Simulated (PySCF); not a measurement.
**LuH3: changing the method**

Aim: see what other levels and later steps give for LuH3.

Computed with PySCF 2.14.0. Level: method and basis as typed in the scripts.

3 further runs of the same task are left out: 1 for a known fault of the program, 2 that didn't finish.

## (1) Where the work starts

LuH3: 4 atoms, charge 0, spin multiplicity 1.

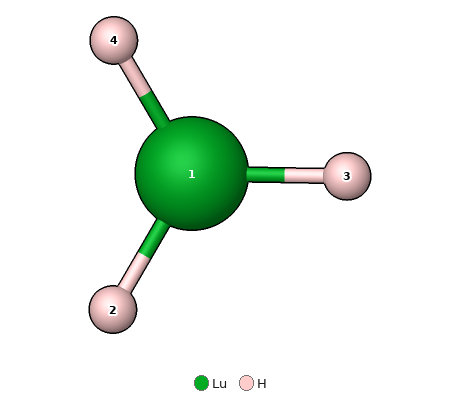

The starting geometry (lutetium green, hydrogen pink); atoms are numbered from 1 in the order of the file.

Geometry (Å):

```xyz
4
charge 0, multiplicity 1
Lu    0.0000    0.0000   -0.0048
H     1.9155    0.0000    0.2773
H    -0.9578    1.6589    0.2773
H    -0.9577   -1.6589    0.2773
```

## (2) The run that the others are compared with

Input file input.py:

```python
from pyscf import gto, scf, mp

mol = gto.M(
    atom='Lu 0 0 -0.0048; H 1.9155 0 0.2773; H -0.9578 1.6589 0.2773; H -0.9577 -1.6589 0.2773',
    basis='jorge-dzp',
    charge=0,
    spin=0,
    symmetry=True,
    verbose=4,
)
mf = scf.RHF(mol)
mf.kernel()
mp.MP2(mf, frozen=23).kernel()
mf.dip_moment()
print('orbital energies (hartree):', mf.mo_energy[..., max(0, mol.nelec[1]-3):mol.nelec[0]+3].round(4))
```

Command:

```sh
> OMP_NUM_THREADS=1 python input.py
```

Standard output:

```text
PySCF version 2.14.0

[INPUT] verbose = 4
[INPUT] num. atoms = 4
[INPUT] num. electrons = 74
[INPUT] charge = 0
[INPUT] spin (= nelec alpha-beta = 2S) = 0
[INPUT] symmetry True subgroup None
[INPUT] Mole.unit = angstrom
[INPUT] Symbol           X                Y                Z      unit          X                Y                Z       unit  Magmom
[INPUT]  1 Lu     0.000000000000   0.000000000000  -0.004800000000 AA    0.000000000000   0.000000000000  -0.009070685398 Bohr   0.0
[INPUT]  2 H      1.915500000000   0.000000000000   0.277300000000 AA    3.619770391604   0.000000000000   0.524021054342 Bohr   0.0
[INPUT]  3 H     -0.957800000000   1.658900000000   0.277300000000 AA   -1.809979682108   3.134866668041   0.524021054342 Bohr   0.0
[INPUT]  4 H     -0.957700000000  -1.658900000000   0.277300000000 AA   -1.809790709496  -3.134866668041   0.524021054342 Bohr   0.0

nuclear repulsion = 58.6935823313454
point group symmetry = C1
symmetry origin: [0. 0. 0.]
symmetry axis x: [1. 0. 0.]
symmetry axis y: [0. 1. 0.]
symmetry axis z: [0. 0. 1.]
num. orbitals of irrep A = 81
number of shells = 29
number of NR pGTOs = 172
number of NR cGTOs = 81
basis = jorge-dzp
ecp = {}

******** <class 'pyscf.scf.hf.RHF'> ********
method = RHF
initial guess = minao
damping factor = 0
level_shift factor = 0
DIIS = <class 'pyscf.scf.diis.CDIIS'>
diis_start_cycle = 1
diis_space = 8
diis_damp = 0
SCF conv_tol = 1e-09
SCF conv_tol_grad = None
SCF max_cycles = 50
direct_scf = True
direct_scf_tol = 1e-13
Set gradient conv threshold to 3.16228e-05
Initial guess from minao.
init E= -13724.3812701879
  HOMO = -0.586415885110231  LUMO = -0.362492010815672  gap/eV = 6.09328
cycle= 1 E= -13817.3443181098  delta_E=  -93  |g|= 3.67  |ddm|= 4.51
  HOMO = -0.271098428546455  LUMO = 0.0677548512092478  gap/eV = 9.22067
cycle= 2 E= -13817.5827611705  delta_E= -0.238  |g|= 3.73  |ddm|= 5.71
  HOMO = -0.355664079973836  LUMO = 0.042304061851528  gap/eV = 10.82926
cycle= 3 E= -13818.3381741166  delta_E= -0.755  |g|= 0.0952  |ddm|= 1.71
  HOMO = -0.372369118969741  LUMO = 0.0274128342787918  gap/eV = 10.87862
cycle= 4 E= -13818.3411890129  delta_E= -0.00301  |g|= 0.023  |ddm|= 0.182
  HOMO = -0.370802122712286  LUMO = 0.0290168033245557  gap/eV = 10.87963
cycle= 5 E= -13818.3417680894  delta_E= -0.000579  |g|= 0.00614  |ddm|= 0.103
  HOMO = -0.369914286566132  LUMO = 0.0290548000208553  gap/eV = 10.85650
cycle= 6 E= -13818.3418312707  delta_E= -6.32e-05  |g|= 0.00136  |ddm|= 0.0343
  HOMO = -0.369755723697641  LUMO = 0.0290345131161551  gap/eV = 10.85164
cycle= 7 E= -13818.3418325564  delta_E= -1.29e-06  |g|= 0.00037  |ddm|= 0.00313
  HOMO = -0.369719176835296  LUMO = 0.0290262679696092  gap/eV = 10.85042
cycle= 8 E= -13818.3418326958  delta_E= -1.39e-07  |g|= 8.24e-05  |ddm|= 0.00102
  HOMO = -0.369723432199598  LUMO = 0.0290178239718983  gap/eV = 10.85030
cycle= 9 E= -13818.341832704  delta_E= -8.29e-09  |g|= 1.15e-05  |ddm|= 0.000317
  HOMO = -0.369724247438901  LUMO = 0.0290157926859393  gap/eV = 10.85027
cycle= 10 E= -13818.3418327041  delta_E= -1.02e-10  |g|= 1.41e-06  |ddm|= 3.7e-05
  HOMO = -0.369724292664764  LUMO = 0.0290155693433398  gap/eV = 10.85026
Extra cycle  E= -13818.341832704  delta_E= 1.64e-10  |g|= 5.49e-07  |ddm|= 3.54e-06
converged SCF energy = -13818.341832704

******** <class 'pyscf.mp.mp2.RMP2'> ********
nocc = 14, nmo = 58
frozen orbitals 23
E(RMP2) = -13819.0712291675  E_corr = -0.729396463471656
E(SCS-RMP2) = -13818.9942417593  E_corr = -0.652409055323922
E_corr(same-spin) = -0.257153885586998
E_corr(oppo-spin) = -0.472242577884658
Dipole moment(X, Y, Z, Debye):  0.00005, -0.00009, -2.81097
orbital energies (hartree): [-0.3993 -0.3697 -0.3697  0.029   0.1128  0.1128]
```

Wall time 4 s (1 thread of Arm Neoverse N1, shared host); peak memory 0.18 GiB.

In short: E(SCF) = -13818.341833 Eh, 10 cycles, E(MP2) − E(SCF) = -0.72940 Eh, μ = 2.81 D (of the SCF density).

No relativity is included for the heavy element.

## (3) 0.5*hf+0.5*b88,lyp (RKS)

Edit 1 changes functional: none (Hartree–Fock) → 0.5*hf+0.5*b88,lyp; SCF type: RHF → RKS; step after the SCF: mp2 → analyze.

Input file input.py:

```python
from pyscf import gto, dft

mol = gto.M(
    atom='Lu 0 0 -0.0048; H 1.9155 0 0.2773; H -0.9578 1.6589 0.2773; H -0.9577 -1.6589 0.2773',
    basis='jorge-dzp',
    charge=0,
    spin=0,
    symmetry=True,
    verbose=4,
)
mf = dft.RKS(mol, xc='0.5*hf+0.5*b88,lyp')
mf.kernel()
mf.analyze()
print('orbital energies (hartree):', mf.mo_energy[..., max(0, mol.nelec[1]-3):mol.nelec[0]+3].round(4))
```

Command:

```sh
> OMP_NUM_THREADS=1 python input.py
```

Standard output:

```text
PySCF version 2.14.0

[INPUT] verbose = 4
[INPUT] num. atoms = 4
[INPUT] num. electrons = 74
[INPUT] charge = 0
[INPUT] spin (= nelec alpha-beta = 2S) = 0
[INPUT] symmetry True subgroup None
[INPUT] Mole.unit = angstrom
[INPUT] Symbol           X                Y                Z      unit          X                Y                Z       unit  Magmom
[INPUT]  1 Lu     0.000000000000   0.000000000000  -0.004800000000 AA    0.000000000000   0.000000000000  -0.009070685398 Bohr   0.0
[INPUT]  2 H      1.915500000000   0.000000000000   0.277300000000 AA    3.619770391604   0.000000000000   0.524021054342 Bohr   0.0
[INPUT]  3 H     -0.957800000000   1.658900000000   0.277300000000 AA   -1.809979682108   3.134866668041   0.524021054342 Bohr   0.0
[INPUT]  4 H     -0.957700000000  -1.658900000000   0.277300000000 AA   -1.809790709496  -3.134866668041   0.524021054342 Bohr   0.0

nuclear repulsion = 58.6935823313454
point group symmetry = C1
symmetry origin: [0. 0. 0.]
symmetry axis x: [1. 0. 0.]
symmetry axis y: [0. 1. 0.]
symmetry axis z: [0. 0. 1.]
num. orbitals of irrep A = 81
number of shells = 29
number of NR pGTOs = 172
number of NR cGTOs = 81
basis = jorge-dzp
ecp = {}

******** <class 'pyscf.dft.rks.RKS'> ********
method = RKS
initial guess = minao
damping factor = 0
level_shift factor = 0
DIIS = <class 'pyscf.scf.diis.CDIIS'>
diis_start_cycle = 1
diis_space = 8
diis_damp = 0
SCF conv_tol = 1e-09
SCF conv_tol_grad = None
SCF max_cycles = 50
direct_scf = True
direct_scf_tol = 1e-13
XC library pyscf.dft.libxc version 7.0.0
    S. Lehtola, C. Steigemann, M. J.T. Oliveira, and M. A.L. Marques.,  SoftwareX 7, 1–5 (2018)
XC functionals = 0.5*hf+0.5*b88,lyp
    A. D. Becke.,  Phys. Rev. A 38, 3098 (1988)
    C. Lee, W. Yang, and R. G. Parr.,  Phys. Rev. B 37, 785 (1988)
    B. Miehlich, A. Savin, H. Stoll, and H. Preuss.,  Chem. Phys. Lett. 157, 200 (1989)
radial grids:
    Treutler-Ahlrichs [JCP 102, 346 (1995); DOI:10.1063/1.469408] (M4) radial grids

becke partition: Becke, JCP 88, 2547 (1988); DOI:10.1063/1.454033
pruning grids: <function nwchem_prune>
grids dens level: 3
symmetrized grids: True
atomic radii adjust function: <function treutler_atomic_radii_adjust>
small_rho_cutoff = 0
Set gradient conv threshold to 3.16228e-05
Initial guess from minao.
tot grids = 52568
init E= -13729.7362111617
  HOMO = -0.620468312691384  LUMO = -0.47562846674923  gap/eV = 3.94129
cycle= 1 E= -13821.2043949745  delta_E= -91.5  |g|= 4.21  |ddm|= 4.57
  HOMO = 0.267384774752898  LUMO = 0.271563350575177  gap/eV = 0.11370
cycle= 2 E= -13738.2736794946  delta_E= 82.9  |g|= 21.9  |ddm|= 25.9
  HOMO = -0.341251001956933  LUMO = -0.105064079832207  gap/eV = 6.42697
cycle= 3 E= -13822.3796896844  delta_E= -84.1  |g|= 1.49  |ddm|= 25.6
  HOMO = -0.278566655888188  LUMO = -0.00200245498504614  gap/eV = 7.52570
cycle= 4 E= -13822.5968417755  delta_E= -0.217  |g|= 0.145  |ddm|= 1.95
  HOMO = -0.29890819868416  LUMO = -0.0434225514841344  gap/eV = 6.95212
cycle= 5 E= -13822.6022787235  delta_E= -0.00544  |g|= 0.0184  |ddm|= 0.292
  HOMO = -0.299111438927199  LUMO = -0.0407117638586278  gap/eV = 7.03141
cycle= 6 E= -13822.6023768184  delta_E= -9.81e-05  |g|= 0.00665  |ddm|= 0.0305
  HOMO = -0.299381262489148  LUMO = -0.0412038022126282  gap/eV = 7.02537
cycle= 7 E= -13822.6023865364  delta_E= -9.72e-06  |g|= 0.00214  |ddm|= 0.0128
  HOMO = -0.299642502153489  LUMO = -0.041635129291425  gap/eV = 7.02074
cycle= 8 E= -13822.6023884311  delta_E= -1.89e-06  |g|= 0.000222  |ddm|= 0.00827
  HOMO = -0.299667838589738  LUMO = -0.0416565538034384  gap/eV = 7.02084
cycle= 9 E= -13822.6023884802  delta_E= -4.91e-08  |g|= 5.94e-05  |ddm|= 0.000874
  HOMO = -0.299669049091814  LUMO = -0.0416522947073901  gap/eV = 7.02099
cycle= 10 E= -13822.6023884851  delta_E= -4.88e-09  |g|= 7.87e-06  |ddm|= 0.000228
  HOMO = -0.299669456632055  LUMO = -0.0416528921647945  gap/eV = 7.02099
cycle= 11 E= -13822.6023884852  delta_E= -1.36e-10  |g|= 1.45e-06  |ddm|= 2.58e-05
  HOMO = -0.29966947808374  LUMO = -0.0416530318056019  gap/eV = 7.02099
Extra cycle  E= -13822.6023884852  delta_E= 7.28e-12  |g|= 8.99e-07  |ddm|= 2.79e-06
converged SCF energy = -13822.6023884852
**** SCF Summaries ****
Total Energy =                      -13822.602388485227493
Nuclear Repulsion Energy =              58.693582331345382
One-electron Energy =               -19148.435839426514576
Two-electron Energy =                 5267.139868609941914
Two-electron Coulomb Energy =         5550.945924319473306
DFT Exchange-Correlation Energy =     -283.806055709531165
HOMO-LUMO gap [eV] =                     7.020985119183021
**** MO energy ****
MO #1   energy= -2164.24504276483  occ= 2
MO #2   energy= -352.470664226212  occ= 2
MO #3   energy= -342.423185269263  occ= 2
MO #4   energy= -342.422753813473  occ= 2
MO #5   energy= -342.422753806864  occ= 2
MO #6   energy= -80.1998577587128  occ= 2
MO #7   energy= -72.8124369003432  occ= 2
MO #8   energy= -72.8118356906864  occ= 2
MO #9   energy= -72.8118356347208  occ= 2
MO #10  energy= -61.8696456339784  occ= 2
MO #11  energy= -61.8694030511579  occ= 2
MO #12  energy= -61.8694030277293  occ= 2
MO #13  energy= -61.8689253866828  occ= 2
MO #14  energy= -61.8689253748323  occ= 2
MO #15  energy= -15.2759141599071  occ= 2
MO #16  energy= -12.720198843096   occ= 2
MO #17  energy= -12.7174281349959  occ= 2
MO #18  energy= -12.7174280454659  occ= 2
MO #19  energy= -7.61479332191073  occ= 2
MO #20  energy= -7.61403327572142  occ= 2
MO #21  energy= -7.61403321615805  occ= 2
MO #22  energy= -7.6118312163967   occ= 2
MO #23  energy= -7.61183121041534  occ= 2
MO #24  energy= -1.95193842775681  occ= 2
MO #25  energy= -1.22746284740864  occ= 2
MO #26  energy= -1.21109690434646  occ= 2
MO #27  energy= -1.21109594412078  occ= 2
MO #28  energy= -0.986279661666496 occ= 2
MO #29  energy= -0.985970059462444 occ= 2
MO #30  energy= -0.985969385280898 occ= 2
MO #31  energy= -0.984380178611428 occ= 2
MO #32  energy= -0.984379980797764 occ= 2
MO #33  energy= -0.981548036167018 occ= 2
MO #34  energy= -0.981302376801402 occ= 2
MO #35  energy= -0.328367192922595 occ= 2
MO #36  energy= -0.299674911281075 occ= 2
MO #37  energy= -0.29966947808374  occ= 2
MO #38  energy= -0.0416530318056019 occ= 0
MO #39  energy= 0.0093571360717349 occ= 0
MO #40  energy= 0.00935819568446486 occ= 0
MO #41  energy= 0.0569540255753109 occ= 0
MO #42  energy= 0.0569570555354027 occ= 0
MO #43  energy= 0.0891386537102434 occ= 0
MO #44  energy= 0.178743628256015  occ= 0
MO #45  energy= 0.560993589423434  occ= 0
MO #46  energy= 0.560996424903103  occ= 0
MO #47  energy= 0.618679127494371  occ= 0
MO #48  energy= 0.819530905106987  occ= 0
MO #49  energy= 0.866806759230423  occ= 0
MO #50  energy= 0.86680685608457   occ= 0
MO #51  energy= 1.00983070872711   occ= 0
MO #52  energy= 1.0098319727543    occ= 0
MO #53  energy= 1.09115781447187   occ= 0
MO #54  energy= 1.17192929271833   occ= 0
MO #55  energy= 1.17194951414791   occ= 0
MO #56  energy= 1.27342382509998   occ= 0
MO #57  energy= 1.53503906961878   occ= 0
MO #58  energy= 1.59737030668819   occ= 0
MO #59  energy= 1.64076289269332   occ= 0
MO #60  energy= 1.64076726366987   occ= 0
MO #61  energy= 1.72193236560538   occ= 0
MO #62  energy= 1.72194220746534   occ= 0
MO #63  energy= 1.83311255025797   occ= 0
MO #64  energy= 2.03905265185919   occ= 0
MO #65  energy= 2.03905846891779   occ= 0
MO #66  energy= 2.76481911918923   occ= 0
MO #67  energy= 2.77193659978274   occ= 0
MO #68  energy= 2.7719377785501    occ= 0
MO #69  energy= 2.78980892950093   occ= 0
MO #70  energy= 2.82139437215519   occ= 0
MO #71  energy= 2.82140714971041   occ= 0
MO #72  energy= 2.91130722309743   occ= 0
MO #73  energy= 18.32798027397     occ= 0
MO #74  energy= 18.3281624386838   occ= 0
MO #75  energy= 18.3281626012204   occ= 0
MO #76  energy= 18.3287450209415   occ= 0
MO #77  energy= 18.3287450685978   occ= 0
MO #78  energy= 18.3298005200738   occ= 0
MO #79  energy= 18.3299116307655   occ= 0
MO #80  energy= 18.3318717135248   occ= 0
MO #81  energy= 18.3318718400906   occ= 0
 ** Mulliken pop on meta-lowdin orthogonal AOs  **
 ** Mulliken pop  **
pop of  0 Lu 1s           1.99997
pop of  0 Lu 2s           1.99975
pop of  0 Lu 3s           1.99900
pop of  0 Lu 4s           1.99274
pop of  0 Lu 5s           1.96447
pop of  0 Lu 6s           0.63050
pop of  0 Lu 7s           0.01391
pop of  0 Lu 8s           0.01970
pop of  0 Lu 2px          1.99998
pop of  0 Lu 2py          1.99998
pop of  0 Lu 2pz          1.99997
pop of  0 Lu 3px          1.99972
pop of  0 Lu 3py          1.99972
pop of  0 Lu 3pz          1.99971
pop of  0 Lu 4px          1.99818
pop of  0 Lu 4py          1.99818
pop of  0 Lu 4pz          1.99791
pop of  0 Lu 5px          1.98985
pop of  0 Lu 5py          1.98985
pop of  0 Lu 5pz          1.98975
pop of  0 Lu 6px          0.01096
pop of  0 Lu 6py          0.01096
pop of  0 Lu 6pz          0.01214
pop of  0 Lu 3dxy         2.00000
pop of  0 Lu 3dyz         2.00000
pop of  0 Lu 3dz^2        2.00000
pop of  0 Lu 3dxz         2.00000
pop of  0 Lu 3dx2-y2      2.00000
pop of  0 Lu 4dxy         1.99988
pop of  0 Lu 4dyz         1.99989
pop of  0 Lu 4dz^2        1.99987
pop of  0 Lu 4dxz         1.99989
pop of  0 Lu 4dx2-y2      1.99988
pop of  0 Lu 5dxy         0.43188
pop of  0 Lu 5dyz         0.04042
pop of  0 Lu 5dz^2        0.17364
pop of  0 Lu 5dxz         0.04042
pop of  0 Lu 5dx2-y2      0.43190
pop of  0 Lu 6dxy         0.00352
pop of  0 Lu 6dyz         0.00051
pop of  0 Lu 6dz^2        0.00139
pop of  0 Lu 6dxz         0.00051
pop of  0 Lu 6dx2-y2      0.00352
pop of  0 Lu 4f-3         1.99263
pop of  0 Lu 4f-2         1.99288
pop of  0 Lu 4f-1         1.99298
pop of  0 Lu 4f+0         1.99306
pop of  0 Lu 4f+1         1.99298
pop of  0 Lu 4f+2         1.99288
pop of  0 Lu 4f+3         1.99229
pop of  0 Lu 5f-3         0.00732
pop of  0 Lu 5f-2         0.00707
pop of  0 Lu 5f-1         0.00696
pop of  0 Lu 5f+0         0.00691
pop of  0 Lu 5f+1         0.00696
pop of  0 Lu 5f+2         0.00707
pop of  0 Lu 5f+3         0.00733
pop of  0 Lu 5g-4         0.00000
pop of  0 Lu 5g-3         0.00000
pop of  0 Lu 5g-2         0.00000
pop of  0 Lu 5g-1         0.00000
pop of  0 Lu 5g+0         0.00000
pop of  0 Lu 5g+1         0.00000
pop of  0 Lu 5g+2         0.00000
pop of  0 Lu 5g+3         0.00000
pop of  0 Lu 5g+4         0.00000
pop of  1 H 1s            1.39196
pop of  1 H 2s            0.02535
pop of  1 H 2px           0.00144
pop of  1 H 2py           0.00007
pop of  1 H 2pz           0.00008
pop of  2 H 1s            1.39197
pop of  2 H 2s            0.02535
pop of  2 H 2px           0.00041
pop of  2 H 2py           0.00110
pop of  2 H 2pz           0.00008
pop of  3 H 1s            1.39196
pop of  3 H 2s            0.02535
pop of  3 H 2px           0.00041
pop of  3 H 2py           0.00110
pop of  3 H 2pz           0.00008
 ** Mulliken atomic charges  **
charge of    0Lu =      1.25673
charge of    1H =     -0.41890
charge of    2H =     -0.41892
charge of    3H =     -0.41891
Dipole moment(X, Y, Z, Debye):  0.00005, -0.00008, -2.61822
orbital energies (hartree): [-0.3284 -0.2997 -0.2997 -0.0417  0.0094  0.0094]
```

Run time: 9.2 s. Hardware: 1 thread of Arm Neoverse N1, shared host; peak memory 0.33 GiB.

Outcome: E(SCF) = -13822.602388 Eh, 11 cycles, μ = 2.62 D.

## (4) UHF

Edit 2 changes SCF type: RHF → UHF.

Changes to input.py since step 2:

```diff
@@ -10,3 +10,3 @@
 )
-mf = scf.RHF(mol)
+mf = scf.UHF(mol)
 mf.kernel()
@@ -14,2 +14,2 @@
 mf.dip_moment()
-print('orbital energies (hartree):', mf.mo_energy[..., max(0, mol.nelec[1]-3):mol.nelec[0]+3].round(4))
+print('orbital energies (hartree):', [e[max(0, n-3):n+3].round(4) for e, n in zip(mf.mo_energy, mol.nelec)])
```

Command:

```sh
> OMP_NUM_THREADS=1 python input.py
```

Standard output:

```text
PySCF version 2.14.0

[INPUT] verbose = 4
[INPUT] num. atoms = 4
[INPUT] num. electrons = 74
[INPUT] charge = 0
[INPUT] spin (= nelec alpha-beta = 2S) = 0
[INPUT] symmetry True subgroup None
[INPUT] Mole.unit = angstrom
[INPUT] Symbol           X                Y                Z      unit          X                Y                Z       unit  Magmom
[INPUT]  1 Lu     0.000000000000   0.000000000000  -0.004800000000 AA    0.000000000000   0.000000000000  -0.009070685398 Bohr   0.0
[INPUT]  2 H      1.915500000000   0.000000000000   0.277300000000 AA    3.619770391604   0.000000000000   0.524021054342 Bohr   0.0
[INPUT]  3 H     -0.957800000000   1.658900000000   0.277300000000 AA   -1.809979682108   3.134866668041   0.524021054342 Bohr   0.0
[INPUT]  4 H     -0.957700000000  -1.658900000000   0.277300000000 AA   -1.809790709496  -3.134866668041   0.524021054342 Bohr   0.0

nuclear repulsion = 58.6935823313454
point group symmetry = C1
symmetry origin: [0. 0. 0.]
symmetry axis x: [1. 0. 0.]
symmetry axis y: [0. 1. 0.]
symmetry axis z: [0. 0. 1.]
num. orbitals of irrep A = 81
number of shells = 29
number of NR pGTOs = 172
number of NR cGTOs = 81
basis = jorge-dzp
ecp = {}

******** <class 'pyscf.scf.uhf.UHF'> ********
method = UHF
initial guess = minao
damping factor = 0
level_shift factor = 0
DIIS = <class 'pyscf.scf.diis.CDIIS'>
diis_start_cycle = 1
diis_space = 8
diis_damp = 0
SCF conv_tol = 1e-09
SCF conv_tol_grad = None
SCF max_cycles = 50
direct_scf = True
direct_scf_tol = 1e-13
number electrons alpha = 37  beta = 37
Set gradient conv threshold to 3.16228e-05
init E= -13724.6290868463
[... the frontier-level lines of each cycle are left out ...]
cycle= 1 E= -13817.3671934274  delta_E= -92.7  |g|= 2.57  |ddm|=  3.2
cycle= 2 E= -13817.6007382909  delta_E= -0.234  |g|= 2.61  |ddm|= 3.96
cycle= 3 E= -13818.3380593788  delta_E= -0.737  |g|= 0.0648  |ddm|= 1.19
cycle= 4 E= -13818.3411640947  delta_E= -0.0031  |g|= 0.0165  |ddm|= 0.134
cycle= 5 E= -13818.341775257  delta_E= -0.000611  |g|= 0.00415  |ddm|= 0.0765
cycle= 6 E= -13818.3418314679  delta_E= -5.62e-05  |g|= 0.000811  |ddm|= 0.0229
cycle= 7 E= -13818.3418325313  delta_E= -1.06e-06  |g|= 0.000282  |ddm|= 0.00184
cycle= 8 E= -13818.3418326833  delta_E= -1.52e-07  |g|= 8.15e-05  |ddm|= 0.000732
cycle= 9 E= -13818.3418327007  delta_E= -1.75e-08  |g|= 3.07e-05  |ddm|= 0.000298
cycle= 10 E= -13818.3418327036  delta_E= -2.83e-09  |g|= 1.26e-05  |ddm|= 0.00012
cycle= 11 E= -13818.341832704  delta_E= -4.64e-10  |g|= 2.4e-06  |ddm|= 6.88e-05
Extra cycle  E= -13818.3418327042  delta_E= -2.16e-10  |g|= 1.45e-06  |ddm|= 5.44e-06
converged SCF energy = -13818.3418327042  <S^2> = 4.6590287e-11  2S+1 = 1

******** <class 'pyscf.mp.ump2.UMP2'> ********
nocc = (np.int64(14), np.int64(14)), nmo = (58, 58)
frozen orbitals 23
E(UMP2) = -13819.0712291676  E_corr = -0.729396463403567
E(SCS-UMP2) = -13818.9942417568  E_corr = -0.652409052536087
E_corr(same-spin) = -0.257153888709454
E_corr(oppo-spin) = -0.472242574694113
Dipole moment(X, Y, Z, Debye):  0.00005, -0.00009, -2.81097
orbital energies (hartree): [array([-0.3993, -0.3697, -0.3697,  0.029 ,  0.1128,  0.1128]), array([-0.3993, -0.3697, -0.3697,  0.029 ,  0.1128,  0.1128])]
```

Wall time 4.8 s (1 thread of Arm Neoverse N1, shared host).

Result: E(SCF) = -13818.341833 Eh (no change), 11 cycles, E(MP2) − E(SCF) = -0.72940 Eh, μ = 2.81 D (of the SCF density).

(Part 1 of 2 ends here.)
